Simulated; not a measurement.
Single-point calculation of SiH2Cl2

SiH2Cl2 (molecule in a box, 5 atoms in the cell), computed with DFT PBE+D3(BJ), scalar-relativistic, plane waves, PAW, no spin polarisation.

The structure derives from an entry of the Crystallography Open Database. It belongs to a series of runs on one base structure; here: the molecular layer at its places in the relaxed adsorbed structure. Figures and captions count atoms from 1; the log counts them from 0 in places.

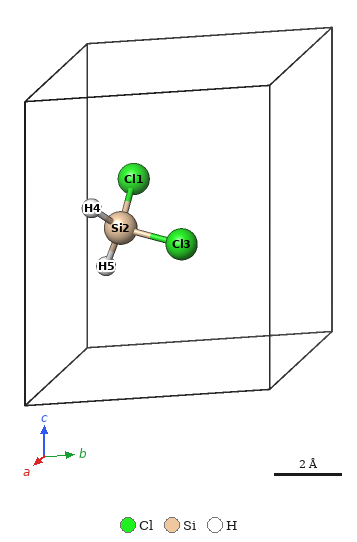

**Figure 1.** The structure (ball-and-stick view of the cell of the calculation, with the vacuum cut short, seen slightly off an axis; atoms are numbered from 1 in the order of the input).

**The input**
```yaml
crystal:
  lattice:
    - [7.6671877233, 0.0, 0.0]
    - [-3.8335938617, 6.639979344, 0.0]
    - [0.0, 0.0, 26.7788453509]
  atoms:
    - { symbol: Cl, position: [0.3710863217, 0.2841421475, 0.6626000737] }
    - { symbol: Si, position: [0.6010982882, 0.2895988199, 0.6211193467] }
    - { symbol: Cl, position: [0.8174637134, 0.5938458834, 0.6110645702] }
    - { symbol: H, position: [0.6894276464, 0.1931501154, 0.651712256] }
    - { symbol: H, position: [0.4979952964, 0.2036056034, 0.571588692] }
basis:
  ecutwfc: 420
kpoints:
  mp_grid: { grid: [3, 3, 1] }
hamiltonian:
  xc: pbe
  dispersion: d3bj
scf:
  occupations: { method: gaussian, width: 0.05 }
output:
  forces: true
  eigenvalues: true
  write_density: true
  volumetric_format: npy
efield:
  axis: 3
  dipole_correction: true
  ramp_width: 0.04
```

Hardware: 4 threads of Intel Xeon @ 2.50GHz (Skylake/Cascade Lake), 32 GiB of memory available, shared host.

Command:
```bash
dft run input.yaml --threads 4 --pin off --max-ram 10240MiB --backend cpu --events-out ev --progress --plain --runs-dir out
```

**Output**
```
Engine: dft, x86_64-unknown-linux-gnu
Pseudopotentials: kind: paw
Pseudopotential: Cl, paw, valence charge 7, recommended cutoff 420 eV (normal), Cl.paw
Pseudopotential: Si, paw, valence charge 4, recommended cutoff 420 eV (normal), Si.paw
Pseudopotential: H, paw, valence charge 1, recommended cutoff 420 eV (normal), H.paw
Functional definition: PBE
  parameter kappa = 0.804
  parameter beta = 0.06672455060314922
  exchange = pbe_x(kappa = kappa, mu = beta*pi^2/3)
  correlation = pbe_c(beta = beta)
Crystal: 5 atoms, lattice volume = 1363.310 Å³
Basis set: ecut = 420 eV, 26615 PW (Γ), exchange–correlation on 108×108×360 points (8 copies of the dense FFT grid, shifted against one another)
Bands: 15, of which v1, the nominal top of the filled ones, is band 10 counted from 1 (9 counted from 0)
Symmetry: 1 space group operations
Space group: P1 (ITA 1), of the structure as read, at distance tolerance 1.1e-4 Å
k-points: 5 of 9 (time reversal used)
Non-local potential: Cl, projectors of the file, l = 0: 2, l = 1: 2, l = 2: 2
Non-local potential: Si, projectors of the file, l = 0: 2, l = 1: 2, l = 2: 2
Non-local potential: H, projectors of the file, l = 0: 2, l = 1: 1
PAW form: soft (Blöchl's): semilocal exchange-correlation on the pseudo side does not see the compensation charge
PAW one-centre angular grid: Cl, 110 points (default); XC on 64 Gauss nodes
PAW one-centre angular grid: Si, 110 points (default); XC on 64 Gauss nodes
PAW one-centre angular grid: H, 110 points (default); XC on 64 Gauss nodes
Initial density: superposition of atomic densities (neutral atoms: chi_scale 0, normalization atom), corrected by the library's trained network
Initial wavefunctions: pseudopotential atomic-orbital guess
Functional: x = pbe(κ = 0.804, μ = 0.2195149727645171), c = pbe(β = 0.06672455060314922)
SCF iter   1: F=—  HF=-2829.738244 eV  |F-HF|=—  |Δ(HF+E_count)|=         —  Δρ=8.74e-4  dr2=3.46e-2  ethr=1.77e-3  p=-0.057 e·Å  D=-7.58e-3 V/Å  ΔV_dip=0.20 eV  dr2_dipole=1.81e-4  V_vac-E_F(+/−)=4.66/4.45 eV  ⟨swp⟩=10.8  Hψ=694  notcnv=0
efield: sawtooth ramp at fractional position 0.0971 (placed from the atoms, in the widest stretch of the axis that holds none; the zero of the levels goes with the place), width 0.0400; the density the first Hamiltonian is built on has a dipole p = -0.057 e·Å; the dipole correction subtracts the counter field D = -7.58e-3 V/Å, which shifts the + side's vacuum level by +0.20 eV against the − side's; the planar-averaged density in the ramp window peaks in size at 4.1e-7 e/Å³
preconditioner: auto → Resta (q_TF=auto, 1.350 Å⁻¹)  ε∞=1.2  [insulator: Δε(μ)=6.255 eV  Ē_g=8.865 eV  σ=0.050 eV  W_gap=1.00  n_scr=64 (ndim 8)  ℏωp=4.0 eV  f_vac=0.858  D(μ)=0.00/eV (n_scr^D=0)  ε∞_Penn≈1.2  vacuum switching on, ρ_ref=5.7e-3 e/Å³]
SCF iter   2: F=—  HF=-2829.728946 eV  |F-HF|=—  |Δ(HF+E_count)|=   9.30e-3  Δρ=4.69e-4  dr2=4.23e-3  ethr=1.73e-4  p=-0.081 e·Å  D=-1.08e-2 V/Å  ΔV_dip=0.29 eV  dr2_dipole=3.66e-7  V_vac-E_F(+/−)=4.77/4.48 eV  ⟨swp⟩=3.2  Hψ=191  notcnv=0  defer=5
SCF iter   3: F=—  HF=-2829.728287 eV  |F-HF|=—  |Δ(HF+E_count)|=   6.59e-4  Δρ=1.36e-4  dr2=3.13e-4  ethr=2.11e-5  p=-0.080 e·Å  D=-1.07e-2 V/Å  ΔV_dip=0.29 eV  dr2_dipole=3.02e-6  V_vac-E_F(+/−)=4.77/4.49 eV  ⟨swp⟩=2.0  Hψ=130  notcnv=0  defer=5
SCF iter   4: F=—  HF=-2829.728748 eV  |F-HF|=—  |Δ(HF+E_count)|=   4.61e-4  Δρ=3.51e-5  dr2=1.55e-5  ethr=1.57e-6  p=-0.085 e·Å  D=-1.13e-2 V/Å  ΔV_dip=0.30 eV  dr2_dipole=1.64e-8  V_vac-E_F(+/−)=4.80/4.50 eV  ⟨swp⟩=2.0  Hψ=125  notcnv=0  defer=5
SCF iter   5: F=—  HF=-2829.728805 eV  |F-HF|=—  |Δ(HF+E_count)|=   5.71e-5  Δρ=8.75e-6  dr2=1.06e-6  ethr=7.76e-8  p=-0.086 e·Å  D=-1.14e-2 V/Å  ΔV_dip=0.31 eV  dr2_dipole=1.18e-8  V_vac-E_F(+/−)=4.81/4.50 eV  ⟨swp⟩=2.0  Hψ=131  notcnv=0  defer=5
SCF iter   6: F=-2829.728810 eV  HF=-2829.728810 eV  |F-HF|=3.91e-8  |Δ(HF+E_count)|=   4.68e-6  Δρ=1.69e-6  dr2=2.92e-8  ethr=5.00e-10  p=-0.086 e·Å  D=-1.14e-2 V/Å  ΔV_dip=0.31 eV  dr2_dipole=1.01e-10  V_vac-E_F(+/−)=4.81/4.50 eV  ⟨swp⟩=16.6  Hψ=539  notcnv=0
SCF 1 converged in 6 iterations: F = -2829.728810 eV  dr2 = 2.92e-8
  greatest PAW one-centre occupation: 0.909 electrons in one spin orbital (limit 2), on the Cl atom at site 0 (counted from 0), in its partial waves of l = 0
```

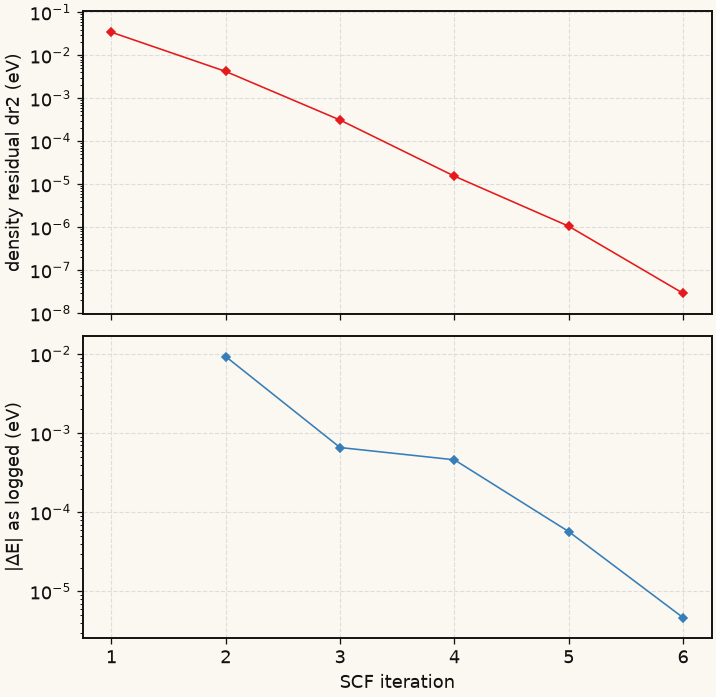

**Figure 2.** Convergence of the self-consistent field: density residual dr2 and size of the energy change against the SCF iteration. The residual falls at every step.

```
SCF converged after 6 iterations
Free energy (F): -2829.728810 eV
Harris-Foulkes:  -2829.728810 eV  (|F-HF|=3.91e-8)
Internal energy: -2829.728810 eV  (E = F + TS)
E sigma→0 (E₀):  -2829.728810 eV
Fermi energy:    -4.144994 eV
Dipole field:    D = -0.011428 V/Å  (p = -0.086096 e·Å, saw-weighted, corrected)
Work function:   Φ+ = 4.8089 eV   Φ− = 4.5029 eV
Levels:          The Fermi level and band energies are counted from a zero that moves with the ramp; work functions are not
--- Per-component energies (eV) ---
  E_band       = -225.998037
  E_kinetic    = 388.327249
  E_local      = -3729.851490  (includes V_loc(G=0)·N_el)
  E_nonlocal   = 84.982190
  E_hartree    = 1669.725609
  E_xc         = -285.762163
  E_vxc        = -311.616249  (∫ρ·V_xc dr)
  E_paw        = -1832.257011  (= ΣΔE_a)
  E_vpaw       = 2.623363  (= ΣTr[D̂ρ^β])
  E_aug_tail   = -0.002274  (compensation charges beyond the density's cutoff)
  E_efield     = 0.000492  (sawtooth field / dipole correction)
  E_vefield    = 0.087140  (∫n·V_field dr)
  E_ewald      = 875.253191
  E_disp       = -0.144603  (pairwise vdW)
  E_smearing   = -0.000000  (= −TS)
  E_closure    = -0.000000  (closes the sum)
  Σ components = -2829.728810   (vs F -2829.728810, Δ=0.00e0)
--- Forces (eV/Å), atoms counted from 1 ---
  atom   1  Cl     0.06526293    -0.06613265     0.08727074
  atom   2  Si    -0.87450079     0.76258860    -0.27167915
  atom   3  Cl     0.03172240    -0.61394530    -0.01439675
  atom   4  H      0.18336319    -0.15729382    -0.19850163
  atom   5  H      0.59418840     0.07479957     0.39731569
  max |Σ_I F_I| component: 3.61e-5 eV/Å
--- Band table (eV; the first three rows and the last of 5) ---
  k-point 0: bands = ["-20.6883", "-20.1011", "-13.2248", "-9.7075", "-9.6697", "-9.4611", "-7.8541", "-7.6713", "-7.3787", "-7.2521", "-0.7813", "-0.6983", "-0.5042", "0.1428", "0.3612"]
  k-point 1: bands = ["-20.6868", "-20.1029", "-13.2267", "-9.7049", "-9.6641", "-9.4526", "-7.8567", "-7.6689", "-7.3873", "-7.2553", "-1.0109", "-0.7212", "-0.3226", "0.4995", "0.6391"]
  k-point 2: bands = ["-20.6866", "-20.1031", "-13.2277", "-9.6977", "-9.6721", "-9.4462", "-7.8665", "-7.6649", "-7.3843", "-7.2505", "-1.0434", "-0.7475", "-0.3981", "0.2877", "0.7398"]
  k-point 4: bands = ["-20.6880", "-20.1013", "-13.2284", "-9.7054", "-9.6729", "-9.4555", "-7.8480", "-7.6669", "-7.3779", "-7.2465", "-0.8910", "-0.7377", "-0.3739", "0.2540", "0.6479"]
```

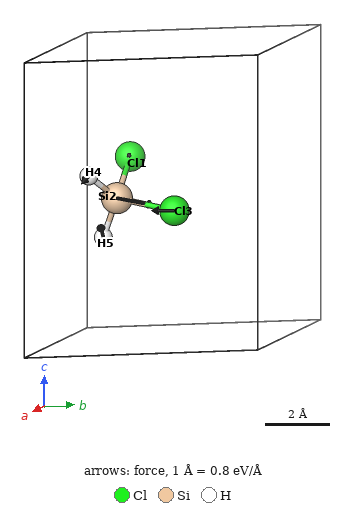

**Figure 3.** Forces on the atoms as black arrows (ball-and-stick view of the cell of the calculation, with the vacuum cut short, seen slightly off an axis; atoms are numbered from 1 in the order of the input). The largest act on Si2 (1.19 eV/Å); H5 (0.72 eV/Å); Cl3 (0.61 eV/Å). The geometry is not a stationary point of this energy.

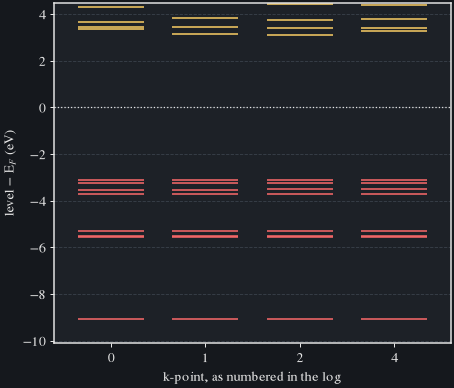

**Figure 4.** Kohn–Sham levels near the Fermi level (dotted) at the few k-points that the log prints; levels within 0.02 eV of each other stand side by side. Among these points the highest filled and lowest empty levels are 6.20 eV apart, which is the gap on the mesh.

**Key numbers**

| quantity | value |
| --- | --- |
| outcome | converged |
| electrons treated | 20 |
| free energy | −2829.7288 eV |
| Fermi energy | −4.145 eV |
| gap on the k-point mesh | 6.20 eV |
| largest force (length of the vector) | 1.192 eV/Å |
| wall time | 4.7 s (CPU time 17 s) |
| peak memory | 1.3 GiB |
